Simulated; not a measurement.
Run report: Cs2TlSbCl6, single-point calculation

- system: Cs2TlSbCl6 (10 atoms in the cell)
- method: DFT r2SCAN, scalar-relativistic, plane waves, PAW, no spin polarisation

The structure derives from a Materials Project entry.

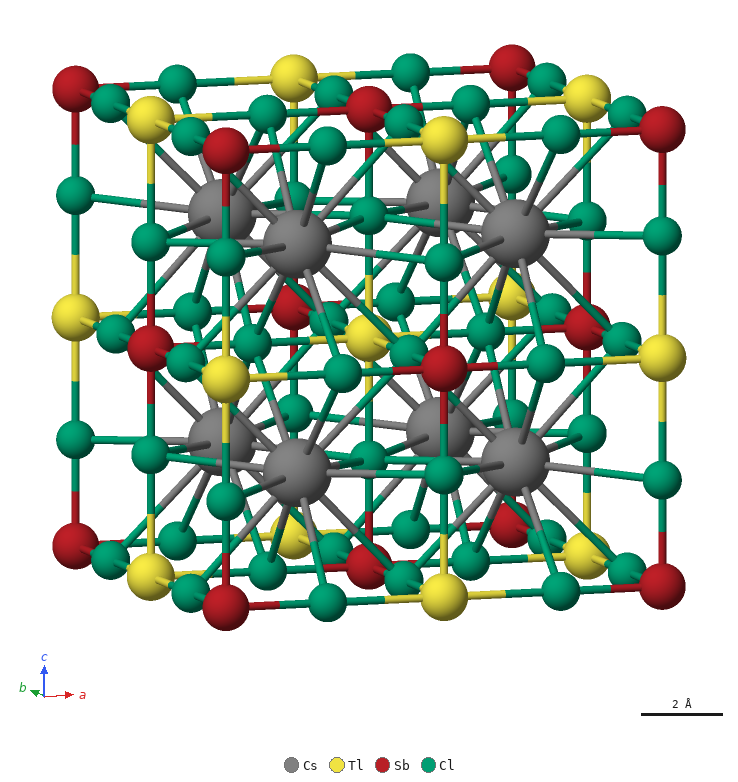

Figure 1. The structure (ball-and-stick view of the cell 4 times as large as that of the calculation, set on its symmetry axes, seen slightly off an axis).

**The input**
```yaml
crystal:
  lattice:
    - [0.0, 5.72697, 5.72697]
    - [5.72697, 0.0, 5.72697]
    - [5.72697, 5.72697, 0.0]
  atoms:
    - { symbol: Cs, position: [0.75, 0.75, 0.75] }
    - { symbol: Cs, position: [0.25, 0.25, 0.25] }
    - { symbol: Tl, position: [0.5, 0.5, 0.5] }
    - { symbol: Sb, position: [0.0, 0.0, 0.0] }
    - { symbol: Cl, position: [0.76729, 0.23271, 0.23271] }
    - { symbol: Cl, position: [0.23271, 0.23271, 0.76729] }
    - { symbol: Cl, position: [0.23271, 0.76729, 0.76729] }
    - { symbol: Cl, position: [0.23271, 0.76729, 0.23271] }
    - { symbol: Cl, position: [0.76729, 0.23271, 0.76729] }
    - { symbol: Cl, position: [0.76729, 0.76729, 0.23271] }
basis:
  ecutwfc: 500
  fft_grid_basis: typed
kpoints:
  mp_grid: { grid: [4, 4, 4] }
hamiltonian:
  xc: r2scan
scf:
  occupations: { method: gaussian, width: 0.05 }
output:
  forces: true
  stress: true
  eigenvalues: true
  bader: true
  write_density: true
  volumetric_format: npy
  elf: true
```

Hardware: 2 threads of Arm Neoverse V1, 24 GiB of memory available, shared host.

Launch command:
```bash
dft run input.yaml --threads 2 --pin off --max-ram 4096MiB --backend cpu --events-out ev --progress --plain --runs-dir out
```

**What the program printed**
```
Engine: dft, aarch64-unknown-linux-gnu
Pseudopotentials: kind: paw
Pseudopotential: Cs, paw, valence charge 9, recommended cutoff 500 eV (meta_gga), Cs.paw
Pseudopotential: Tl, paw, valence charge 13, recommended cutoff 500 eV (meta_gga), Tl.paw
Pseudopotential: Sb, paw, valence charge 15, recommended cutoff 500 eV (meta_gga), Sb.paw
Pseudopotential: Cl, paw, valence charge 7, recommended cutoff 500 eV (meta_gga), Cl.paw
Functional definition: r2SCAN
  parameter k0 = 0.174
  parameter k1 = 0.065
  parameter a1 = 4.9479
  exchange = r2scan_x(k0 = k0, k1 = k1, a1 = a1)
  correlation = r2scan_c
Crystal: 10 atoms, lattice volume = 375.668 Å³
Basis set: ecut = 500 eV, 9577 PW (Γ), exchange–correlation on 240×240×240 points (64 copies of the dense FFT grid, shifted against one another)
Bands: 54, of which v1, the nominal top of the filled ones, is band 44 counted from 1 (43 counted from 0)
Symmetry: 48 space group operations
Space group: Fm-3m (ITA 225), of the structure as read, at distance tolerance 7.2e-5 Å
k-points: 8 of 64
Non-local potential: Cs, projectors of the file, l = 0: 3, l = 1: 2, l = 2: 2, l = 3: 2
Non-local potential: Tl, projectors of the file, l = 0: 2, l = 1: 2, l = 2: 2, l = 3: 1
Non-local potential: Sb, projectors of the file, l = 0: 2, l = 1: 2, l = 2: 2, l = 3: 2
Non-local potential: Cl, projectors of the file, l = 0: 2, l = 1: 2, l = 2: 2
PAW form: soft (Blöchl's): semilocal exchange-correlation on the pseudo side does not see the compensation charge
PAW frozen core: Cs, regenerated for the run's functional (the file was generated under x = pbe(κ = 0.804, μ = 0.2195149727645171), c = pbe(β = 0.06672455060314922))
PAW frozen core: Tl, regenerated for the run's functional (the file was generated under x = pbe(κ = 0.804, μ = 0.2195149727645171), c = pbe(β = 0.06672455060314922))
PAW frozen core: Sb, regenerated for the run's functional (the file was generated under x = pbe(κ = 0.804, μ = 0.2195149727645171), c = pbe(β = 0.06672455060314922))
PAW frozen core: Cl, regenerated for the run's functional (the file was generated under x = pbe(κ = 0.804, μ = 0.2195149727645171), c = pbe(β = 0.06672455060314922))
PAW one-centre angular grid: Cs, 302 points (default); XC on 160 Gauss nodes
PAW one-centre angular grid: Tl, 590 points (default); XC on 160 Gauss nodes
PAW one-centre angular grid: Sb, 590 points (default); XC on 160 Gauss nodes
PAW one-centre angular grid: Cl, 302 points (default); XC on 160 Gauss nodes
Initial density: superposition of atomic densities (neutral atoms: chi_scale 0, normalization atom), corrected by the library's trained network
Initial wavefunctions: pseudopotential atomic-orbital guess
Functional: x = r2scan, c = r2scan; τ floored in thin density (d = 2e-4 eV/Å³)
SCF iter   1: F=—  HF=-35846.575554 eV  |F-HF|=—  |Δ(HF+E_count)|=         —  Δρ=4.40e-3  dr2=6.19e-2  dr2_τ=1.55e-2  ethr=1.77e-3  ⟨swp⟩=9.1  Hψ=2133  notcnv=0  defer=6
preconditioner: auto → Resta (q_TF=auto, 2.142 Å⁻¹)  ε∞=2.9  [insulator: Δε(μ)=1.909 eV  Ē_g=11.836 eV  σ=0.050 eV  W_gap=1.00  n_scr=58 (ndim 8)  ℏωp=16.5 eV  f_vac=0.100  D(μ)=0.00/eV (n_scr^D=0)  ε∞_Penn≈2.9]
SCF iter   2: F=—  HF=-35846.614372 eV  |F-HF|=—  |Δ(HF+E_count)|=   3.88e-2  Δρ=1.90e-3  dr2=9.87e-3  dr2_τ=7.13e-4  ethr=7.04e-5  ⟨swp⟩=2.9  Hψ=869  notcnv=0  defer=43
SCF iter   3: F=—  HF=-35846.612647 eV  |F-HF|=—  |Δ(HF+E_count)|=   1.72e-3  Δρ=4.76e-4  dr2=5.46e-4  dr2_τ=6.90e-5  ethr=1.12e-5  ⟨swp⟩=2.0  Hψ=701  notcnv=0  defer=43
SCF iter   4: F=—  HF=-35846.612657 eV  |F-HF|=—  |Δ(HF+E_count)|=   9.89e-6  Δρ=7.98e-5  dr2=2.58e-5  dr2_τ=1.58e-6  ethr=6.21e-7  ⟨swp⟩=2.0  Hψ=739  notcnv=0  defer=43
SCF iter   5: F=—  HF=-35846.612295 eV  |F-HF|=—  |Δ(HF+E_count)|=   3.62e-4  Δρ=2.58e-5  dr2=3.06e-6  dr2_τ=1.87e-7  ethr=2.94e-8  ⟨swp⟩=2.0  Hψ=741  notcnv=0  defer=43
SCF iter   6: F=—  HF=-35846.612297 eV  |F-HF|=—  |Δ(HF+E_count)|=   2.21e-6  Δρ=6.80e-6  dr2=3.02e-7  dr2_τ=2.03e-8  ethr=3.48e-9  ⟨swp⟩=2.0  Hψ=701  notcnv=0  defer=43
SCF iter   7: F=-35846.612297 eV  HF=-35846.612297 eV  |F-HF|=1.67e-8  |Δ(HF+E_count)|=   1.30e-7  Δρ=1.91e-6  dr2=1.57e-8  dr2_τ=1.51e-9  ethr=1.14e-10  ⟨swp⟩=14.5  Hψ=2346  notcnv=0
SCF 1 converged in 7 iterations: F = -35846.612297 eV  dr2 = 1.57e-8
  greatest PAW one-centre occupation: 0.995 electrons in one spin orbital (limit 2), on the Sb atom at site 3 (counted from 0), in its partial waves of l = 2
SCF converged after 7 iterations
Free energy (F): -35846.612297 eV
Harris-Foulkes:  -35846.612297 eV  (|F-HF|=1.67e-8)
Internal energy: -35846.612297 eV  (E = F + TS)
E sigma→0 (E₀):  -35846.612297 eV
Fermi energy:    4.246816 eV
--- Per-component energies (eV) ---
  E_band       = -655.585193
  E_kinetic    = 1782.732728
  E_local      = -6065.481186  (includes V_loc(G=0)·N_el)
  E_nonlocal   = 906.981298
  E_hartree    = 2387.245586
  E_xc         = -1295.761050
  E_vxc        = -1344.480059  (∫ρ·V_xc dr)
  E_paw        = -28972.722262  (= ΣΔE_a)
  E_vpaw       = -786.396564  (= ΣTr[D̂ρ^β])
  E_aug_tail   = 0.000231  (compensation charges beyond the density's cutoff)
  E_vtau       = 76.565901  (kinetic-family band-sum trace: ∫τ·v_τ [+ j·A + Jᵃ·Aᵃ] dr)
  E_ewald      = -4590.434757
  E_core_change = 0.827116  (= ΣΔE_core)
  E_smearing   = -0.000000  (= −TS)
  E_closure    = 0.000000  (closes the sum)
  Σ components = -35846.612297   (vs F -35846.612297, Δ=0.00e0)
--- Forces (eV/Å), atoms counted from 1 ---
  atom   1  Cs     0.00000000     0.00000000    -0.00000000
  atom   2  Cs     0.00000000     0.00000000     0.00000000
  atom   3  Tl     0.00000000     0.00000000     0.00000000
  atom   4  Sb    -0.00000000    -0.00000000    -0.00000000
  atom   5  Cl    -0.04299152     0.00000000    -0.00000000
  atom   6  Cl     0.00000000    -0.00000000    -0.04299152
  atom   7  Cl     0.04299152    -0.00000000    -0.00000000
  atom   8  Cl    -0.00000000    -0.04299152     0.00000000
  atom   9  Cl     0.00000000     0.04299152    -0.00000000
  atom  10  Cl    -0.00000000    -0.00000000     0.04299152
  max |Σ_I F_I| component: 2.08e-17 eV/Å
--- Stress (GPa, compression-positive) ---
       -0.706876       0.000000       0.000000
        0.000000      -0.706876       0.000000
        0.000000       0.000000      -0.706876
  P = ⅓ Tr σ = -0.7069 GPa (-7.069 kbar)
--- Band table (eV; the first three rows and the last of 8) ---
  k-point 0: bands = ["-27.4787", "-27.4787", "-27.4731", "-27.4731", "-27.4731", "-18.9418", "-18.9378", "-12.8126", "-12.3106", "-12.3106", "-12.3106", "-12.1390", "-12.1390", "-7.7316", "-7.7316", "-7.7316", "-7.7231", "-7.7231", "-6.3627", "-5.4119", "-5.4119", "-5.4119", "-5.3712", "-5.3712", "-5.3712", "-1.8926", "-1.8926", "-1.8926", "-1.7322", "-0.2573", "-0.2573", "-0.2573", "0.0652", "0.0652", "0.3806", "0.3806", "0.3806", "0.4542", "0.4542", "0.4542", "0.8052", "0.8052", "0.8052", "3.2837", "5.2114", "5.2114", "5.2114", "6.9393", "7.8547", "7.8547", "8.7056", "8.7056", "8.7056", "8.7700"]
  k-point 1: bands = ["-27.4787", "-27.4787", "-27.4731", "-27.4731", "-27.4731", "-18.9411", "-18.9383", "-12.7920", "-12.3413", "-12.3093", "-12.3093", "-12.1406", "-12.1406", "-7.7315", "-7.7315", "-7.7314", "-7.7278", "-7.7278", "-6.2925", "-5.4010", "-5.4010", "-5.3882", "-5.3717", "-5.3717", "-5.3587", "-2.6869", "-1.7538", "-1.7538", "-0.8136", "-0.2941", "-0.2424", "-0.2424", "-0.1374", "-0.1374", "0.3036", "0.3036", "0.4242", "0.4609", "0.4609", "0.4741", "0.7216", "0.7216", "0.7545", "2.5284", "5.7061", "5.7061", "5.9199", "7.3018", "8.0823", "8.0823", "8.3636", "8.4353", "8.4353", "8.9733"]
  k-point 2: bands = ["-27.4787", "-27.4787", "-27.4731", "-27.4731", "-27.4731", "-18.9396", "-18.9396", "-12.7684", "-12.3750", "-12.3080", "-12.3080", "-12.1424", "-12.1424", "-7.7326", "-7.7326", "-7.7312", "-7.7312", "-7.7311", "-6.2169", "-5.3827", "-5.3827", "-5.3795", "-5.3795", "-5.3578", "-5.3524", "-3.0434", "-1.5654", "-1.5654", "-0.4636", "-0.4636", "-0.3898", "-0.3349", "-0.1379", "-0.1379", "0.2033", "0.2033", "0.4829", "0.4829", "0.4880", "0.6461", "0.6461", "0.6836", "0.8332", "1.6442", "6.4516", "6.4516", "6.7255", "7.5052", "7.6084", "7.6084", "8.2476", "8.7146", "8.8865", "8.8865"]
  k-point 7: bands = ["-27.4787", "-27.4787", "-27.4731", "-27.4731", "-27.4731", "-18.9395", "-18.9395", "-12.7660", "-12.3392", "-12.3136", "-12.3136", "-12.1779", "-12.1404", "-7.7711", "-7.7312", "-7.7312", "-7.7312", "-7.7294", "-6.1302", "-5.3782", "-5.3719", "-5.3719", "-5.3713", "-5.3522", "-5.3500", "-2.7747", "-1.8086", "-1.8086", "-1.1851", "-0.3305", "-0.3057", "-0.3057", "-0.0550", "0.1843", "0.1843", "0.3084", "0.3084", "0.3311", "0.3503", "0.5020", "0.6646", "0.6646", "1.4667", "2.0282", "5.8007", "5.8007", "6.5709", "7.8270", "8.1515", "8.1515", "8.8850", "8.8850", "8.9915", "9.0473"]
--- Bader charges: 10 sites ---
  site symbol  charge [e]  shift [e]
     0     Cs      0.9169     0.0000
     1     Cs      0.9169     0.0000
     2     Tl      0.7499     0.0000
     3     Sb      1.6788     0.0008
     4     Cl     -0.7104     0.0001
     5     Cl     -0.7104     0.0001
     6     Cl     -0.7104     0.0001
     7     Cl     -0.7104     0.0001
     8     Cl     -0.7104     0.0001
     9     Cl     -0.7104     0.0001
  estimated error of the sums over rays = 3.5e-4 e
```

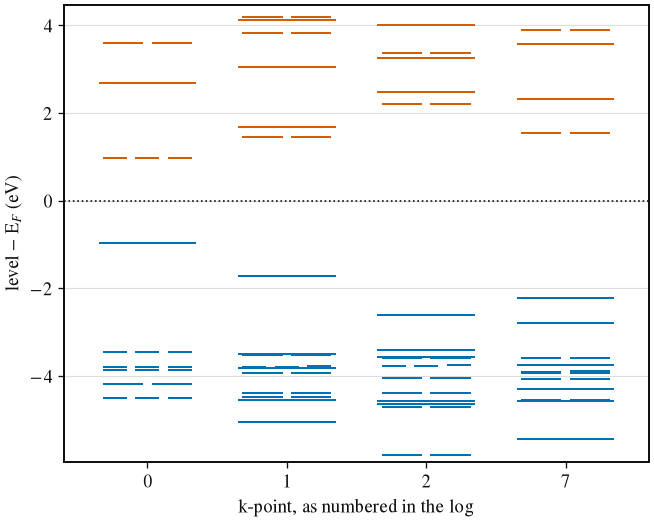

Figure 2. Kohn–Sham levels near the Fermi level (dotted) at the few k-points that the log prints; levels within 0.02 eV of each other stand side by side. Among these points the highest filled and lowest empty levels are 1.93 eV apart, which is the gap on the mesh.

**Summary**

| quantity | value |
| --- | --- |
| outcome | converged |
| space group (tolerance 0.01 Å) | Fm-3m (225) |
| electrons treated | 88 |
| free energy | −35846.6123 eV |
| Fermi energy | 4.247 eV |
| gap on the k-point mesh | 1.93 eV |
| pressure | −0.71 GPa |
| largest force (length of the vector) | 0.043 eV/Å |
| wall time | 45 s (CPU time 86 s) |
| peak memory | 1.7 GiB |

**Remarks**

Spin–orbit coupling is left out, which matters for Tl.
